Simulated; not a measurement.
# Sharvin conductance of Pa (I4/mmm), part 2 of 2

Aim: how many channels does Pa (I4/mmm) offer at the Fermi level, and how does that depend on direction?

unnamed code; plane-wave DFT, LDA, PAW files; ballistic transport by layer matching (Landauer), zero bias.

So far, open channels per spin nearest the Fermi level: step 3 (current along the normal of (001)) 4.04.

**5. Current along the normal of (110)**

The cell is set up so that its first two vectors span the (110) plane. A perfect crystal passes every channel, so the count of right-moving states at the Fermi level is the result.

This run holds the same structure in another cell (a 3.930 → 3.198 Å, c 3.930 → 5.557 Å, γ 90.0 → 60.3°).

Input file input.yaml:

```yaml
crystal:
  lattice:
    - [3.1984441701, 0.0, 0.0]
    - [1.569024473, 2.7522784306, 0.0]
    - [0.0, 0.0, 5.5572750588]
  atoms:
    - { symbol: Pa, position: [0.0, 0.0, 0.0] }
    - { symbol: Pa, position: [0.0, 0.5, 0.5] }
hamiltonian:
  xc: lda
scf:
  occupations: { method: fermi_dirac, width: 0.05 }
kpoints:
  mp_grid: { grid: [14, 14, 7] }
output:
  transmission:
    leads: [[0, 0]]
    kmesh: [26, 26]
    e_range: [-0.27, 0.27]
    de: 0.036
```

Started as:

```console
> dft run input.yaml --threads 4 --pin off --max-ram 8192MiB --backend cpu --events-out ev --progress --plain --runs-dir out
```

Numbers of over 12 decimals in the logs are rounded to 6 here.

What it wrote:

```text
[...]
Crystal: 2 atoms, lattice volume = 48.921 Å³
Basis set: ecut = 420 eV, 975 PW (Γ)
Bands: 31, of which v1, the nominal top of the filled ones, is band 13 counted from 1 (12 counted from 0)
Symmetry: 16 space group operations
[...]
k-points: 228 of 1372
[...]
SCF iter   1: F=—  HF=-26557.677869 eV  |F-HF|=—  |Δ(HF+E_count)|=         —  Δρ=1.14e-2  dr2=2.01e-2  ethr=1.77e-3  ⟨swp⟩=5.3  Hψ=29569  notcnv=0  defer=518
[...]
SCF iter   6: F=-26557.677815 eV  HF=-26557.677815 eV  |F-HF|=1.88e-9  |Δ(HF+E_count)|=   1.63e-8  Δρ=2.55e-6  dr2=3.68e-9  ethr=3.85e-10  ⟨swp⟩=6.5  Hψ=19905  notcnv=0
SCF 1 converged in 6 iterations: F = -26557.677815 eV  dr2 = 3.68e-9
[...]
transmission: 171 of 1647 steps passed
transmission: 333 of 1647 steps passed
[...]
transmission: 1647 of 1647 steps passed
SCF converged after 6 iterations
Free energy (F): -26557.677815 eV
[...]
Internal energy: -26557.635078 eV  (E = F + TS)
E sigma→0 (E₀):  -26557.656446 eV
Entropy (-TS):   -0.042736 eV (-21.368 meV/atom)
Fermi energy:    20.216563 eV
[...]
--- Band table (eV; the first three rows and the last of 228) ---
  k-point 0: bands = [... 9 lower, 17.2241, 19.6991, 19.8454, 19.8474, 19.9095, 20.4124, 20.9015, 21.4128, ... 14 higher]
  k-point 1: bands = [... 9 lower, 17.2501, 19.6227, 19.7044, 19.8384, 20.2189, 20.3991, 20.9226, 21.4367, ... 14 higher]
  k-point 2: bands = [... 9 lower, 17.3114, 19.5502, 19.7202, 19.8137, 20.3350, 20.5985, 20.9855, 21.4151, ... 14 higher]
  k-point 227: bands = [... 9 lower, 17.7754, 17.8051, 18.7970, 19.9702, 20.6092, 20.9291, 21.0485, 21.6532, ... 14 higher]
--- Transmission ---
  basis      : 85 plane waves across, 9 finite elements along
  points     : 183, standing for a mesh of 26 x 26
[...]
crystal 0  : Pa2, at the sites [0, 0], period 5.5573 Å: whole cells are its period
[...]
filled         : 4.0 meV under the level at which it is neutral
    channels       : 2.272189e0 a spin
[...]
slowest decay  : 0.0188 /Å at (0.3462, 0.1538)
```

Elapsed: 1.9 min, on 4 threads of Intel Xeon 6975P-C (Granite Rapids), shared host; peak memory 0.6 GiB.

This step gave:

```
free energy                                : -26557.6778 eV
energy at zero smearing                    : -26557.6564 eV
Fermi energy                               : 20.22 eV
cell area                                  : 8.803 Å²
ballistic conductance of the lead          : 1.94e15 S/m²
estimated errors of the lead's conductance : 0, 4.6, 0.2 % (band edges, k-mesh, distance from neutral)
lead conductance per cell                  : 2.205 G₀
```

Per spin. Table of open channels, zone mean, lead by energy, zero at the Fermi level:

```
energy (eV)  open channels, zone mean, lead
     -0.270                            1.84
     -0.234                            1.92
     -0.198                            1.95
     -0.162                            2.00
     -0.126                            2.03
     -0.090                            2.06
     -0.054                            2.11
     -0.018                            2.15
      0.018                            2.27
      0.054                            2.25
      0.090                            2.26
      0.126                            2.25
      0.162                            2.16
      0.198                            2.03
      0.234                            1.93
      0.270                            1.88
```

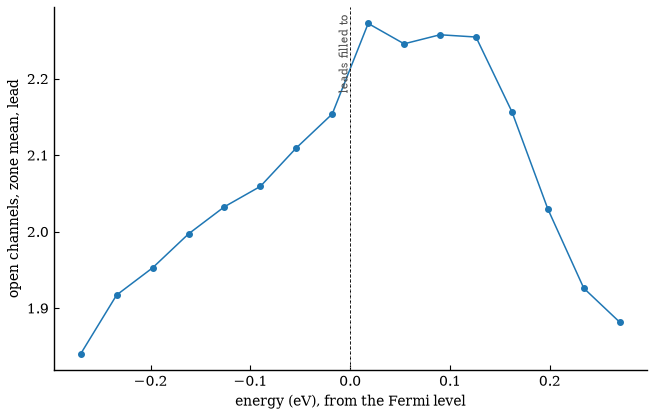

Open channels, zone mean, lead against energy.

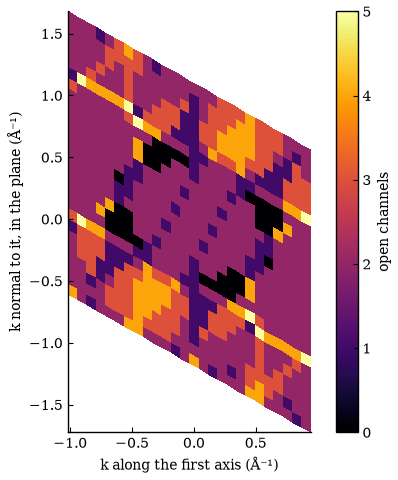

Open channels over k1 and k2. At -0.0180 eV from the Fermi level (the log's summary may quote the solved energy on the other side of it).

K parallel (0, 0); listed up to 1.5 Å⁻¹. The Im kz of the slowest decaying states by energy, zero at the Fermi level:

```
energy (eV)  decay 1 (Å⁻¹)  decay 2 (Å⁻¹)  decay 3 (Å⁻¹)  decay 4 (Å⁻¹)
     -0.270          0.483           1.02           1.06           1.12
     -0.234          0.550          0.992           1.04           1.12
     -0.198          0.607          0.968           1.02           1.11
     -0.162          0.657          0.942           1.00           1.11
     -0.126          0.703          0.914          0.984           1.10
     -0.090          0.746          0.885          0.962           1.09
     -0.054          0.787          0.854          0.941           1.08
     -0.018          0.821          0.828          0.918           1.07
      0.018          0.785          0.868          0.895           1.06
      0.054          0.745          0.872          0.909           1.05
      0.090          0.701          0.847          0.950           1.04
      0.126          0.649          0.822          0.992           1.02
      0.162          0.585          0.796           1.00           1.03
      0.198         0.0783          0.492          0.768          0.988
      0.234          0.354           0.74          0.970           1.12
      0.270          0.378          0.710          0.953           1.16
```

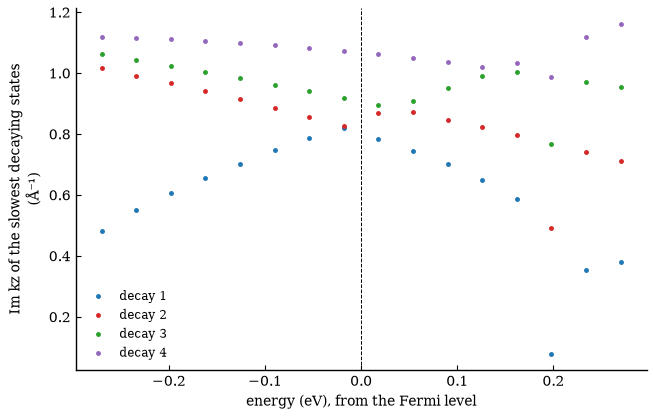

Im kz of the slowest decaying states, plotted against energy.

The ballistic conductance of the lead is 1.9e15 S/m², 6.8 % under the 2.1e15 S/m² of the last finished run, no more than the error estimates, leads' steps apart, of 4 and 4.6 % together.

**6. Figures of merit**

This step: plane-wave DFT, LDA, PAW files; ballistic transport by layer matching (Landauer), zero bias; Drude sums at 300 K from the states by energy.

Numbers from this step:

- neutral level: 0.001199 eV from the run's Fermi level
- DOS at the Fermi level: 2.541 states/eV a cell
- DOS at the Fermi level per atom: 2.541 states/eV an atom
- plasma energies: 8.347, 8.347, 9.073 eV
- r.m.s. Fermi speed: 521769 m/s
- resistivity × relaxation time, principal values: 5.94e-22, 7.02e-22, 7.02e-22 Ω m s
- resistivity × relaxation time: 6.62e-22 Ω m s

Conductivity over relaxation time, 300 K, Cartesian axes of the cell (S/(m s)):

```
1423920000000000000000                      0                      0
                     0 1423920000000000000000                      0
                     0                      0 1682520000000000000000
```

The density of states, thermal kernel of 300 K by energy, zero at the neutral level; read off at these points:

```
energy (eV)  density of states, thermal kernel of 300 K (states/eV a cell)
     -1.500                                                           1.29
     -1.250                                                           1.74
     -1.000                                                           2.02
     -0.900                                                           2.26
     -0.750                                                           2.15
     -0.500                                                           1.72
     -0.250                                                           1.81
      0.000                                                           2.54
      0.150                                                           3.14
      0.250                                                           2.79
      0.500                                                           3.13
      0.750                                                           4.35
      1.000                                                           6.15
      1.250                                                           2.41
      1.500                                                           4.44
```

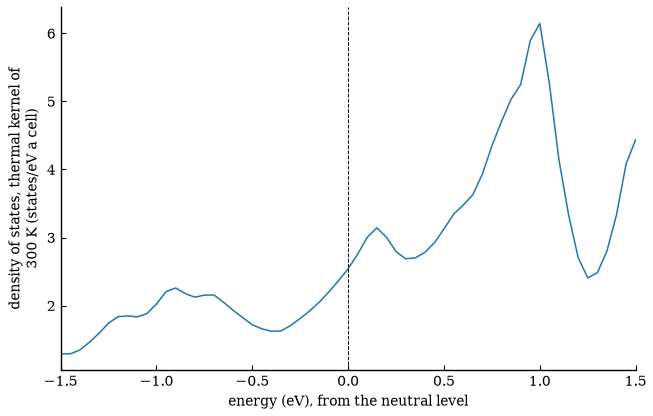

Density of states, thermal kernel of 300 K, plotted against energy.

Squared plasma energy against chemical potential, zero at the neutral level:

```
chemical potential (eV)  xx = yy (eV²)  zz (eV²)
                   -1.4           51.7      56.6
                   -1.2           56.2      65.5
                   -1.0           56.0      79.8
                   -0.8           57.3      88.5
                   -0.6           57.5      83.7
                   -0.4           62.1      80.3
                   -0.2           68.7      83.3
                    0.0           69.7      82.3
                    0.2           56.0      67.4
                    0.4           44.0      48.2
                    0.6           38.0      39.4
                    0.8           31.8      25.7
                    1.0           21.9      18.8
                    1.2           16.7      16.2
                    1.4           22.2      25.6
```

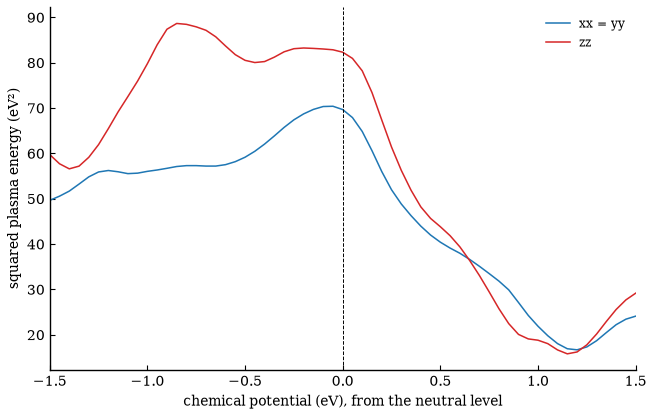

Squared plasma energy against chemical potential.

The last column is rho x lambda for a spherical Fermi surface alone. Sharvin, by row:

```
   run  G per area (S/m²)  0.75 / (G per area) (Ω m²)
hkl001            2.03e15                    3.70e-16
hkl100            2.08e15                    3.60e-16
hkl110            1.94e15                    3.86e-16
```

**7. Current along the normal of (110), with changed settings**

A repeat with a changed input, to see how far the result depends on it.

This step: plane-wave DFT, LDA, PAW files; ballistic transport by layer matching (Landauer), zero bias; changed: output.transmission.kmesh = [39, 39], output.transmission.e_range = [-3, 3], output.transmission.de = 0.05.

Edit input.yaml of step 5 so:

```diff
@@ -15,6 +15,2 @@
 output:
-  transmission:
-    leads: [[0, 0]]
-    kmesh: [26, 26]
-    e_range: [-0.27, 0.27]
-    de: 0.036
+  transmission: { leads: [[0, 0]], kmesh: [39, 39], e_range: [-3, 3], de: 0.05 }
```

What it wrote:

```text
[...]
Crystal: 2 atoms, lattice volume = 48.921 Å³
Basis set: ecut = 420 eV, 975 PW (Γ)
Bands: 31, of which v1, the nominal top of the filled ones, is band 13 counted from 1 (12 counted from 0)
Symmetry: 16 space group operations
[...]
k-points: 228 of 1372
[...]
SCF iter   1: F=—  HF=-26557.677869 eV  |F-HF|=—  |Δ(HF+E_count)|=         —  Δρ=1.14e-2  dr2=2.01e-2  ethr=1.77e-3  ⟨swp⟩=5.3  Hψ=29569  notcnv=0  defer=518
[...]
SCF iter   6: F=-26557.677815 eV  HF=-26557.677815 eV  |F-HF|=1.88e-9  |Δ(HF+E_count)|=   1.63e-8  Δρ=2.55e-6  dr2=3.68e-9  ethr=3.85e-10  ⟨swp⟩=6.5  Hψ=19905  notcnv=0
SCF 1 converged in 6 iterations: F = -26557.677815 eV  dr2 = 3.68e-9
[...]
transmission: 400 of 4000 steps passed
transmission: 800 of 4000 steps passed
[...]
transmission: 4000 of 4000 steps passed
SCF converged after 6 iterations
Free energy (F): -26557.677815 eV
[...]
Internal energy: -26557.635078 eV  (E = F + TS)
E sigma→0 (E₀):  -26557.656446 eV
Entropy (-TS):   -0.042736 eV (-21.368 meV/atom)
Fermi energy:    20.216563 eV
[...]
--- Band table (eV; the first three rows and the last of 228) ---
  k-point 0: bands = [... 9 lower, 17.2241, 19.6991, 19.8454, 19.8474, 19.9095, 20.4124, 20.9015, 21.4128, ... 14 higher]
  k-point 1: bands = [... 9 lower, 17.2501, 19.6227, 19.7044, 19.8384, 20.2189, 20.3991, 20.9226, 21.4367, ... 14 higher]
  k-point 2: bands = [... 9 lower, 17.3114, 19.5502, 19.7202, 19.8137, 20.3350, 20.5985, 20.9855, 21.4151, ... 14 higher]
  k-point 227: bands = [... 9 lower, 17.7754, 17.8051, 18.7970, 19.9702, 20.6092, 20.9291, 21.0485, 21.6532, ... 14 higher]
--- Transmission ---
  basis      : 85 plane waves across, 10 finite elements along
  points     : 400, standing for a mesh of 39 x 39
[...]
crystal 0  : Pa2, at the sites [0, 0], period 5.5573 Å: whole cells are its period
[...]
channels       : 2.176200e0 a spin
    conductance    : none, the energies end too early or step too widely for 300 K: set another output.transmission.e_range or a lower de, or, where they end at an eighth of basis.ecutwfc, a higher one
    slowest decay  : 0.0159 /Å at (0.3333, 0.0256)
```

Elapsed: 11 min, on 4 threads; peak memory 0.85 GiB; 26 min of CPU time.

Per spin. Table of open channels, zone mean, lead by energy, zero at the Fermi level:

```
energy (eV)  open channels, zone mean, lead
     -3.000                           0.638
     -2.500                            1.39
     -2.000                            1.30
     -1.500                            1.32
     -1.000                            1.64
     -0.500                            1.59
      0.000                            2.18
      0.500                            1.83
      1.000                            1.71
      1.500                            1.63
      2.000                            1.94
      2.500                            2.08
      3.000                            1.33
```

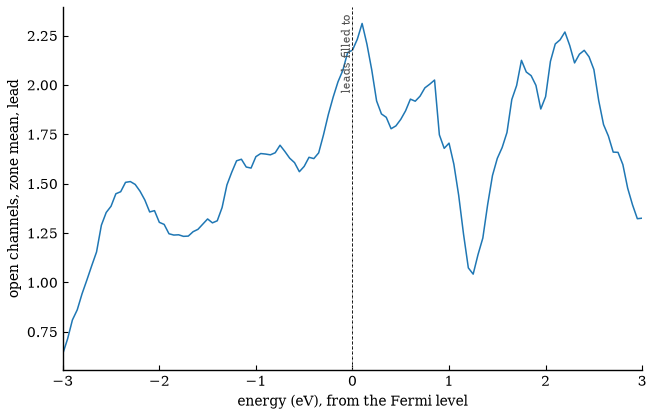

Open channels, zone mean, lead against energy.

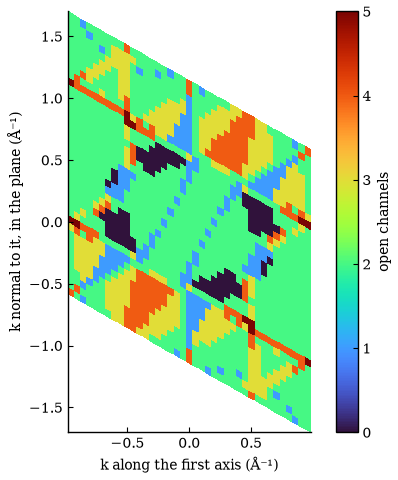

Open channels over k1 and k2. At 0.0000 eV from the Fermi level.

K parallel (0, 0); listed up to 1.5 Å⁻¹. Table of Im kz of the slowest decaying states by energy, zero at the Fermi level:

```
energy (eV)  decay 1 (Å⁻¹)  decay 2 (Å⁻¹)  decay 3 (Å⁻¹)  decay 4 (Å⁻¹)
     -3.000         0.0842          0.991           1.10           1.35
     -2.500          0.268          0.997           1.06           1.30
     -2.000          0.315           1.00           1.01           1.25
     -1.500          0.298          0.942           1.05           1.21
     -1.000          0.217          0.852           1.14           1.21
     -0.500          0.922           1.14           1.17           1.26
      0.000          0.803          0.848          0.907           1.07
      0.500          0.413          0.476          0.859           1.15
      1.000          0.367          0.498          0.707              -
      1.500          0.282          0.526              -              -
      2.000         0.0722          0.240          0.458              -
      2.500         0.0556          0.149          0.205          0.652
      3.000         0.0408          0.329          0.369          0.720
```

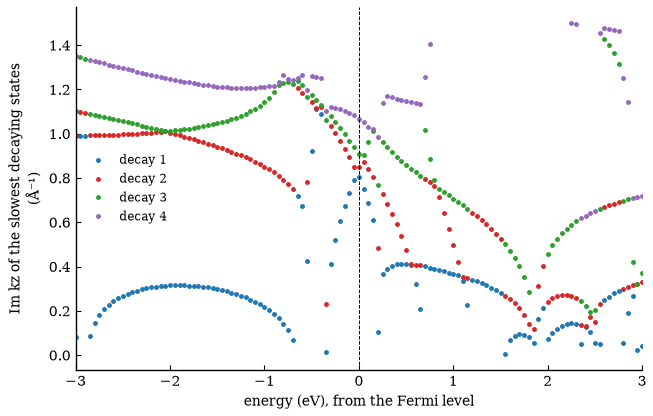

Im kz of the slowest decaying states, plotted against energy.

With these settings the solved energies don't cover or resolve the Fermi function, so the program prints no conductance.

**8. What came out**

```
Sharvin conductance along the normal of (001) : 2.0e15 S/m²
Sharvin conductance along the normal of (100) : 2.1e15 S/m²
Sharvin conductance along the normal of (110) : 1.9e15 S/m²
DOS at the Fermi level per atom               : 2.54 states/eV an atom
r.m.s. Fermi speed                            : 5.2e5 m/s
resistivity × relaxation time                 : 6.6e-22 Ω m s
```

**Reading.** Pa (I4/mmm) conducts ballistically at 1.9 to 2.1×10¹⁵ S/m², above copper's free-electron value, G0 k_F²/4π = 1.14×10¹⁵ S/m² for k_F = 1.36 Å⁻¹. The mean over these directions is 2.0×10¹⁵ S/m²; for a spherical Fermi surface 3/(4 G/A) would give ρλ = 3.7×10⁻¹⁶ Ω m², and narrow wires want a small ρλ. The best direction conducts 7.3 % more than the worst; with an error estimate of up to 5.7 % on each value, that isn't resolved. This Fermi surface has several sheets, so the spherical formula is a guide alone. A ballistic conductance counts channels; it says nothing of how often electrons scatter. Spin-orbit coupling is left out, which matters for Pa. The open f shell has no Hubbard term, so f bands may sit at the Fermi level and add channels that the real metal lacks.

[Logs are printed without paths, hosts, clocks, repeated set-up lines and the standing remarks that a program may print on its own settings, such as how far it seeks lower states.]

[Hosts, paths, dates, database ids (printed as entryN), source tags and the programs' standing remarks are cut or masked in the printed files.]
